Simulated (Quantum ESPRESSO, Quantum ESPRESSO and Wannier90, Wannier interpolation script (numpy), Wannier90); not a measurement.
# Spin Hall response of TiC

Wanted: a Wannier model of TiC with spin–orbit coupling and its spin Hall conductivity.

Main program and level: Quantum ESPRESSO and Wannier90; PBE, plane waves, spinors with spin–orbit coupling; Wannier interpolation.

The database entry behind the starting cell differs from later determinations by our own check (0.1 to 0.3 % short, probably kX units), so it need not match the best structure at ambient conditions.

## 1. Starting point

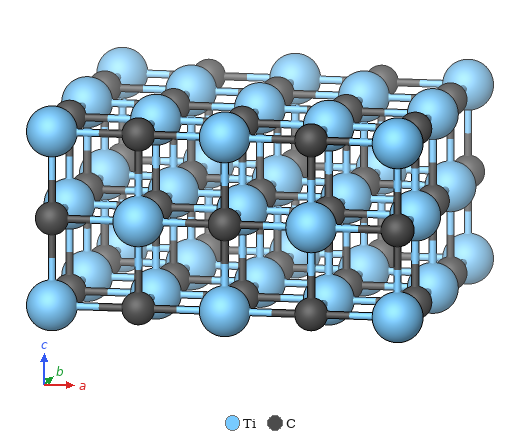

The starting structure, seen slightly off an axis (titanium blue, carbon dark grey). 2×2×1 cells are drawn. This picture shows the conventional cell, with its axes. Some periodic images of atoms are drawn too.

As a file:

```cif
data_structure
_symmetry_space_group_name_H-M 'P 1'
_symmetry_Int_Tables_number 1
_cell_length_a 3.0537
_cell_length_b 3.0537
_cell_length_c 3.0537
_cell_angle_alpha 60.000
_cell_angle_beta 60.000
_cell_angle_gamma 60.000
_cell_volume 20.14
loop_
_atom_site_label
_atom_site_type_symbol
_atom_site_fract_x
_atom_site_fract_y
_atom_site_fract_z
_atom_site_occupancy
Ti1 Ti 0.00000 0.00000 0.00000 1
C2 C 0.50000 0.50000 0.50000 1
```

The cell is taken from the Crystallography Open Database. 

## 2. SCF on spinors

A spin Hall current needs spin–orbit coupling here, so the states are spinors from the start. The run fixes the density and the energy scale for the windows of the Wannier step.

scf.in

```
&control
  calculation = 'scf', prefix = 'w', outdir = './tmp', pseudo_dir = './pseudo'
/
&system
  ibrav = 0, nat = 2, ntyp = 2
  ecutwfc = 71
  occupations = 'smearing', smearing = 'fd', degauss = 0.003675
  nbnd = 37
  noncolin = .true., lspinorb = .true.
/
&electrons
  conv_thr = 1e-09, mixing_beta = 0.4, mixing_mode = 'plain', electron_maxstep = 100
/
CELL_PARAMETERS angstrom
 0.00000000 2.15930000 2.15930000
 2.15930000 0.00000000 2.15930000
 2.15930000 2.15930000 0.00000000
ATOMIC_SPECIES
 Ti 1.0 Ti.upf
 C 1.0 C.upf
ATOMIC_POSITIONS crystal
 Ti 0.00000000 0.00000000 0.00000000
 C 0.50000000 0.50000000 0.50000000
K_POINTS automatic
 8 8 8 0 0 0
```

The run is started by

```sh
OMP_NUM_THREADS=1 mpirun -n 4 pw.x -nk 4 -in scf.in > scf.out
```

The log of the run:

```text
[excerpt: banner, timings and solver notes left out]
Program PWSCF v.7.5 starts
     bravais-lattice index     =            0
     lattice parameter (alat)  =       5.7707  a.u.
     unit-cell volume          =     135.8831 (a.u.)^3
     number of atoms/cell      =            2
     number of atomic types    =            2
     number of electrons       =        16.00
     number of Kohn-Sham states=           37
     kinetic-energy cutoff     =      71.0000  Ry
     charge density cutoff     =     284.0000  Ry
     scf convergence threshold =      1.0E-09
     mixing beta               =       0.4000
     number of iterations used =            8  plain     mixing
     Exchange-correlation= PBE
                           (   1   4   3   4   0   0   0)
     Non magnetic calculation with spin-orbit
     celldm(1)=   5.770678  celldm(2)=   0.000000  celldm(3)=   0.000000
     celldm(4)=   0.000000  celldm(5)=   0.000000  celldm(6)=   0.000000
     crystal axes: (cart. coord. in units of alat)
               a(1) = (   0.000000   0.707107   0.707107 )
               a(2) = (   0.707107   0.000000   0.707107 )
               a(3) = (   0.707107   0.707107   0.000000 )
     reciprocal axes: (cart. coord. in units 2 pi/alat)
               b(1) = ( -0.707107  0.707107  0.707107 )
               b(2) = (  0.707107 -0.707107  0.707107 )
               b(3) = (  0.707107  0.707107 -0.707107 )
     PseudoPot. # 1 for Ti read from file:
     ./pseudo/Ti.upf
     Pseudo is Norm-conserving + core correction, Zval = 12.0
     Generated using ONCVPSP code by D. R. Hamann
     PseudoPot. # 2 for C  read from file:
     ./pseudo/C.upf
     Pseudo is Norm-conserving + core correction, Zval =  4.0
     Generated using ONCVPSP code by D. R. Hamann
     atomic species   valence    mass     pseudopotential
     Ti               12.00     1.00000     Ti( 1.00)
     C                 4.00     1.00000     C ( 1.00)
     48 Sym. Ops., with inversion, found
   Cartesian axes
     site n.     atom                  positions (alat units)
         1        Ti     tau(   1) = (   0.0000000   0.0000000   0.0000000  )
         2        C      tau(   2) = (   0.7071068   0.7071068   0.7071068  )
     number of k points=    29  Fermi-Dirac smearing, width (Ry)=  0.0037
                       cart. coord. in units 2pi/alat
        k(    1) = (   0.0000000   0.0000000   0.0000000), wk =   0.0019531
        k(    2) = (   0.0883883   0.0883883  -0.0883883), wk =   0.0156250
[... cut ...]
     5.3206   5.3206  11.0877  11.0877  11.8327  11.8327  12.7167  12.7167
    16.8879  16.8879  18.0552  18.0552  18.6407  18.6407  20.1753  20.1753
    20.8364  20.8364  27.9705  27.9705  29.0988  29.0988  29.7166  29.7166
    33.8570  33.8570  36.9144  36.9144  38.4831
          k = 0.0000-0.3536 0.5303 (  1367 PWs)   bands (ev):
   -41.5443 -41.5443 -18.3768 -18.3768 -17.7850 -17.7850 -17.6320 -17.6320
     5.4560   5.4560  10.6945  10.6945  11.8074  11.8074  12.4620  12.4620
    17.4602  17.4602  17.7384  17.7384  18.8250  18.8250  20.0360  20.0360
    21.5817  21.5817  27.5601  27.5601  28.5519  28.5519  30.4263  30.4263
    33.6987  33.6987  36.3830  36.3830  38.5465
          k =-0.7071 0.1768-0.0000 (  1370 PWs)   bands (ev):
   -41.5369 -41.5369 -18.3964 -18.3964 -17.7905 -17.7905 -17.6583 -17.6583
     5.0113   5.0113  11.4767  11.4767  12.4364  12.4364  13.2789  13.2789
    16.1250  16.1250  18.4059  18.4059  18.4749  18.4749  18.9861  18.9861
    20.6786  20.6786  27.9604  27.9604  29.3129  29.3129  29.5688  29.5688
    35.0478  35.0478  36.7378  36.7378  39.0865
          k =-0.7071 0.3536 0.0000 (  1384 PWs)   bands (ev):
   -41.5369 -41.5369 -18.3861 -18.3861 -17.7794 -17.7794 -17.6845 -17.6845
     5.3387   5.3387  11.7069  11.7069  11.7453  11.7453  12.1618  12.1618
    17.7184  17.7184  17.7265  17.7265  18.4739  18.4739  20.1090  20.1090
    20.1904  20.1904  28.8830  28.8830  28.8861  28.8861  29.9755  29.9755
    33.1217  33.1217  37.7391  37.7417  37.7536
     the Fermi energy is    14.8448 ev
!    total energy              =    -130.86714134 Ry
     estimated scf accuracy    <          4.2E-11 Ry
     smearing contrib. (-TS)   =      -0.00019108 Ry
     internal energy E=F+TS    =    -130.86695026 Ry
     The total energy is F=E-TS. E is the sum of the following terms:
     one-electron contribution =     -29.07882316 Ry
     hartree contribution      =      22.69642137 Ry
     xc contribution           =     -21.77712995 Ry
     ewald contribution        =    -102.70741851 Ry
     convergence has been achieved in  12 iterations
     XML data file, charge density, pseudopotentials, collected wavefunctions
     Called by init_run:
     Called by electrons:
     Called by c_bands:
     Called by *egterg:
     Called by h_psi:
                                        0.00s GPU  (     352 calls)
     General routines
     Parallel routines
=------------------------------------------------------------------------------=
   JOB DONE.
=------------------------------------------------------------------------------=
=------------------------------------------------------------------------------=
   JOB DONE.
=------------------------------------------------------------------------------=
```

It took 12 s on 4 MPI ranks of Arm Neoverse V1, shared host.

Numbers from this step:

```yaml
fermi_energy: 14.84 eV
```

The run, held to time reversal, converged; its Fermi energy lies at 14.84 eV on this program's zero.

## 3. States along a path

A path that lies mostly off the mesh serves as the test of the interpolation.

bands.in

```
&control
  calculation = 'bands', prefix = 'w', outdir = './tmp', pseudo_dir = './pseudo', verbosity = 'low'
/
&system
  ibrav = 0, nat = 2, ntyp = 2
  ecutwfc = 71
  occupations = 'smearing', smearing = 'fd', degauss = 0.003675
  nbnd = 37
  noncolin = .true., lspinorb = .true.
/
&electrons
  conv_thr = 1e-09, mixing_beta = 0.4, mixing_mode = 'plain', electron_maxstep = 100, diago_full_acc = .true.
/
CELL_PARAMETERS angstrom
 0.00000000 2.15930000 2.15930000
 2.15930000 0.00000000 2.15930000
 2.15930000 2.15930000 0.00000000
ATOMIC_SPECIES
 Ti 1.0 Ti.upf
 C 1.0 C.upf
ATOMIC_POSITIONS crystal
 Ti 0.00000000 0.00000000 0.00000000
 C 0.50000000 0.50000000 0.50000000
K_POINTS crystal_b
6
 0.00000000 0.00000000 0.00000000 10
 0.50000000 0.00000000 0.50000000 10
 0.62500000 0.25000000 0.62500000 10
 0.37500000 0.37500000 0.75000000 10
 0.00000000 0.00000000 0.00000000 10
 0.50000000 0.50000000 0.50000000 10
```

The run is started by

```sh
OMP_NUM_THREADS=1 mpirun -n 4 pw.x -nk 4 -in bands.in > bands.out
```

The log of the run:

```text
[excerpt: banner, timings and solver notes left out]
[banner, memory and clock lines left out]
     bravais-lattice index     =            0
     lattice parameter (alat)  =       5.7707  a.u.
     unit-cell volume          =     135.8831 (a.u.)^3
     number of atoms/cell      =            2
     number of atomic types    =            2
     number of electrons       =        16.00
     number of Kohn-Sham states=           37
     kinetic-energy cutoff     =      71.0000  Ry
     charge density cutoff     =     284.0000  Ry
     Exchange-correlation= PBE
[...]
31.6819  31.6819  38.9579  38.9579  40.8511
          k = 0.3536 0.3536 0.3536 (  1380 PWs)   bands (ev):
   -41.5623 -41.5623 -18.4002 -18.4002 -17.7451 -17.7451 -17.5091 -17.5091
     5.9695   5.9695   9.0048   9.0048  11.9592  11.9592  11.9644  11.9644
    17.8600  17.8600  17.8601  17.8601  19.0587  19.0587  23.1552  23.1552
    23.1634  23.1634  23.1662  23.1662  29.8616  29.8616  29.9378  29.9378
    31.8427  31.8427  39.1169  39.1169  41.4382
     XML data file, pseudopotentials, collected wavefunctions
                                        0.00s GPU  (     414 calls)
                                        0.00s GPU  (     414 calls)
```

The job ended after 12 s (4 MPI ranks; 46 s of CPU time).

## 4. Non-self-consistent run

This interface needs every point of a uniform mesh, without symmetry, and many empty states for the outer window.

nscf.in

```
&control
  calculation = 'nscf', prefix = 'w', outdir = './tmp', pseudo_dir = './pseudo', verbosity = 'low'
/
&system
  ibrav = 0, nat = 2, ntyp = 2
  ecutwfc = 71
  occupations = 'smearing', smearing = 'fd', degauss = 0.003675
  nbnd = 62
  noncolin = .true., lspinorb = .true.
  nosym = .true., noinv = .true.
/
&electrons
  conv_thr = 1e-09, mixing_beta = 0.4, mixing_mode = 'plain', electron_maxstep = 100, diago_full_acc = .true.
/
CELL_PARAMETERS angstrom
 0.00000000 2.15930000 2.15930000
 2.15930000 0.00000000 2.15930000
 2.15930000 2.15930000 0.00000000
ATOMIC_SPECIES
 Ti 1.0 Ti.upf
 C 1.0 C.upf
ATOMIC_POSITIONS crystal
 Ti 0.00000000 0.00000000 0.00000000
 C 0.50000000 0.50000000 0.50000000
K_POINTS crystal
216
 0.0000000000 0.0000000000 0.0000000000 0.00462963
 0.0000000000 0.0000000000 0.1666666667 0.00462963
 0.0000000000 0.0000000000 0.3333333333 0.00462963
 ... (the rest of the uniform mesh)
```

The run is started by

```sh
OMP_NUM_THREADS=1 mpirun -n 4 pw.x -nk 4 -in nscf.in > nscf.out
```

The log of the run:

```text
[excerpt: banner, timings and solver notes left out]
[banner, memory and clock lines left out]
     bravais-lattice index     =            0
     lattice parameter (alat)  =       5.7707  a.u.
     unit-cell volume          =     135.8831 (a.u.)^3
     number of atoms/cell      =            2
     number of atomic types    =            2
     number of electrons       =        16.00
     number of Kohn-Sham states=           62
     kinetic-energy cutoff     =      71.0000  Ry
     charge density cutoff     =     284.0000  Ry
[...]
Dense  grid:    10969 G-vectors     FFT dimensions: (  32,  32,  32)
     The potential is recalculated from file :
     ./tmp/w.save/charge-density
     Starting wfcs are   28 randomized atomic wfcs +   34 random wfcs
     Band Structure Calculation
     End of band structure calculation
     Number of k-points >= 100: set verbosity='high' to print the bands.
     the Fermi energy is    14.7783 ev
     (compare with:    14.8448 eV, computed in scf)
     XML data file, pseudopotentials, collected wavefunctions
                                        0.00s GPU  (    2028 calls)
                                        0.00s GPU  (    2028 calls)
```

It took 99 s on 4 MPI ranks.

## 5. Overlaps, projections and spin matrices

Overlaps between neighbouring points give spreads and the position operator; the spin matrices serve the spin current.

pw2wan.in

```
&inputpp
  outdir = './tmp', prefix = 'w', seedname = 'w'
  write_mmn = .true., write_amn = .true., write_spn = .true., spn_formatted = .true.
/
```

The run is started by

```sh
OMP_NUM_THREADS=1 mpirun -n 4 pw2wannier90.x -in pw2wan.in > pw2wannier90.out
```

The log of the run:

```text
[excerpt: banner, timings and solver notes left out]
[banner, memory and clock lines left out]
     Reading nscf_save data
     ./tmp/w.save/
     IMPORTANT: XC functional enforced from input :
     Exchange-correlation= PBE
                           (   1   4   3   4   0   0   0)
     Any further DFT definition will be discarded
     Please, verify this is what you really want
     Reading collected, re-writing distributed wavefunctions
      Spin CASE ( non-collinear )
  Wannier mode is: standalone
  -----------------
  *** Reading nnkp
  -----------------
[...]
0.000000    0.000000    0.000000  1  1  1    1.000000
[... cut ...]
  *** Compute  A projections
  Number of local k points =      216
  AMN calculated
  ---------------
  *** Compute  M
  ---------------
  Number of local k points =      216
  MMN calculated
  ------------------
  *** Compute  Spin
  ------------------
  Number of local k points =      216
  SPIN calculated
  *** Orbital terms are not computed
  *** SHC terms are not computed
  ----------------
  *** Write bands
  ----------------
  *** Plot info is not printed
  *** Parity info is not printed
  ------------
  *** Stop pp
  ------------
     Internal routines:
     Internal routines:
```

The job ended after 36 s (4 MPI ranks).

## 6. Wannier90

Wannier90 first disentangles the subspace, then fixes the gauge.

w.win

```
num_wann = 26
num_bands = 54
exclude_bands = 1-8
dis_win_max = 58.35
dis_froz_max = 17.84
dis_num_iter = 200
dis_conv_tol = 1e-7
dis_mix_ratio = 0.8
num_iter = 200
conv_tol = 1e-6
conv_window = 4
num_print_cycles = 50
guiding_centres = true
spinors = true
spn_formatted = true
write_u_matrices = true
begin projections
f=0.000000,0.000000,0.000000:s;p;d
f=0.500000,0.500000,0.500000:s;p
end projections
begin unit_cell_cart
ang
 0.00000000 2.15930000 2.15930000
 2.15930000 0.00000000 2.15930000
 2.15930000 2.15930000 0.00000000
end unit_cell_cart
begin atoms_frac
Ti 0.00000000 0.00000000 0.00000000
C 0.50000000 0.50000000 0.50000000
end atoms_frac
mp_grid = 6 6 6
begin kpoints
 0.0000000000 0.0000000000 0.0000000000
 0.0000000000 0.0000000000 0.1666666667
 0.0000000000 0.0000000000 0.3333333333
 ... (the rest of the uniform mesh)
end kpoints
```

The run is started by

```sh
OMP_NUM_THREADS=1 mpirun -n 4 wannier90.x w > wannier90.out
```

The log of the run:

```text
[excerpt: banners, tables of k-points and intermediate centres left out]
                                    SYSTEM
                                    ------
                              Lattice Vectors (Ang)
                    a_1     0.000000   2.159300   2.159300
                    a_2     2.159300   0.000000   2.159300
                    a_3     2.159300   2.159300   0.000000
                   Unit Cell Volume:      20.13580  (Ang^3)
                        Reciprocal-Space Vectors (Ang^-1)
                    b_1    -1.454913   1.454913   1.454913
                    b_2     1.454913  -1.454913   1.454913
                    b_3     1.454913   1.454913  -1.454913
 *----------------------------------------------------------------------------*
 |   Site       Fractional Coordinate          Cartesian Coordinate (Ang)     |
 +----------------------------------------------------------------------------+
 | ti   1   0.00000   0.00000   0.00000   |    0.00000   0.00000   0.00000    |
 | c    1   0.50000   0.50000   0.50000   |    2.15930   2.15930   2.15930    |
 *----------------------------------------------------------------------------*
                                ------------
                                K-POINT GRID
                                ------------
             Grid size =  6 x  6 x  6      Total points =  216
 *---------------------------------- MAIN ------------------------------------*
 |  Number of Wannier Functions               :                26             |
 |  Number of Objective Wannier Functions     :                26             |
 |  Number of input Bloch states              :                54             |
[... cut ...]
 +--------------------------------------------------------------------+<-- CONV
 Initial State
      0     0.288E+02     0.0000000000       28.7932359131       6.27  <-- CONV
      1    -0.169E+01     0.3819043450       27.1049124441       6.33  <-- CONV
             <<<     Delta < 1.000E-06  over  4 iterations     >>>
             <<< Wannierisation convergence criteria satisfied >>>
 Final State
  WF centre and spread    1  ( -0.000000,  0.000000,  0.000000 )     1.63858425
  WF centre and spread    2  (  0.000000,  0.000000,  0.000000 )     1.63858425
  WF centre and spread    3  ( -0.000000, -0.000000, -0.000000 )     1.77420372
  WF centre and spread    4  (  0.000000, -0.000000, -0.000000 )     1.77420372
  WF centre and spread    5  (  0.000000, -0.000000, -0.000000 )     1.77420591
  WF centre and spread    6  ( -0.000000,  0.000000, -0.000000 )     1.77420591
  WF centre and spread    7  (  0.000000, -0.000000,  0.000000 )     1.77420591
  WF centre and spread    8  ( -0.000000, -0.000000,  0.000000 )     1.77420591
  WF centre and spread    9  ( -0.000000, -0.000000,  0.000000 )     0.66370482
  WF centre and spread   10  (  0.000000,  0.000000,  0.000000 )     0.66370482
  WF centre and spread   11  (  0.000000, -0.000000,  0.000000 )     0.85461012
  WF centre and spread   12  ( -0.000000, -0.000000,  0.000000 )     0.85461012
  WF centre and spread   13  (  0.000000,  0.000000, -0.000000 )     0.85461012
  WF centre and spread   14  (  0.000000,  0.000000, -0.000000 )     0.85461012
  WF centre and spread   15  ( -0.000000,  0.000000,  0.000000 )     0.66370481
  WF centre and spread   16  (  0.000000,  0.000000,  0.000000 )     0.66370481
  WF centre and spread   17  ( -0.000000,  0.000000,  0.000000 )     0.85461008
  WF centre and spread   18  (  0.000000, -0.000000,  0.000000 )     0.85461008
  WF centre and spread   19  (  2.159300,  2.159300,  2.159300 )     0.63611904
  WF centre and spread   20  (  2.159300,  2.159300,  2.159300 )     0.63611904
  WF centre and spread   21  (  2.159300,  2.159300,  2.159300 )     0.61477122
  WF centre and spread   22  (  2.159300,  2.159300,  2.159300 )     0.61477122
  WF centre and spread   23  (  2.159300,  2.159300,  2.159300 )     0.61477122
  WF centre and spread   24  (  2.159300,  2.159300,  2.159300 )     0.61477122
  WF centre and spread   25  (  2.159300,  2.159300,  2.159300 )     0.61477122
  WF centre and spread   26  (  2.159300,  2.159300,  2.159300 )     0.61477122
  Sum of centres and spreads ( 17.274400, 17.274400, 17.274400 )    26.66574485
         Spreads (Ang^2)       Omega I      =    16.213484062
        ================       Omega D      =     0.000001161
                               Omega OD     =    10.452259578
    Final Spread (Ang^2)       Omega Total  =    26.665744801
 Writing checkpoint file w.chk... done
 *---------------------------------------------------------------------------*
 |                               PLOTTING                                    |
 *---------------------------------------------------------------------------*
 *===========================================================================*
 *===========================================================================*
 All done: wannier90 exiting
```

Numbers from this step:

```
gauge-invariant spread : 16.21 Å²
diagonal spread        : 1.16e-6 Å²
off-diagonal spread    : 10.45 Å²
total spread           : 26.67 Å²
```

(Part 1 of 2 ends here.)

[Logs and program files are shortened in this print: banners, set-up blocks, solver, clock and traceback lines can be left out without a mark of their own.]

[Logs are printed without paths, hosts, clocks, repeated set-up lines and the standing remarks that a program may print on its own settings, such as how far it seeks lower states.]

[Hosts, paths, dates, database ids (printed as entryN), source tags and the programs' standing remarks are cut or masked in the printed files.]

[Where a cell is said to come from a database of computed structures, the database is the Materials Project.]

[Lattice constants of own cells that a recipe calls measured were typed without a cited source.]
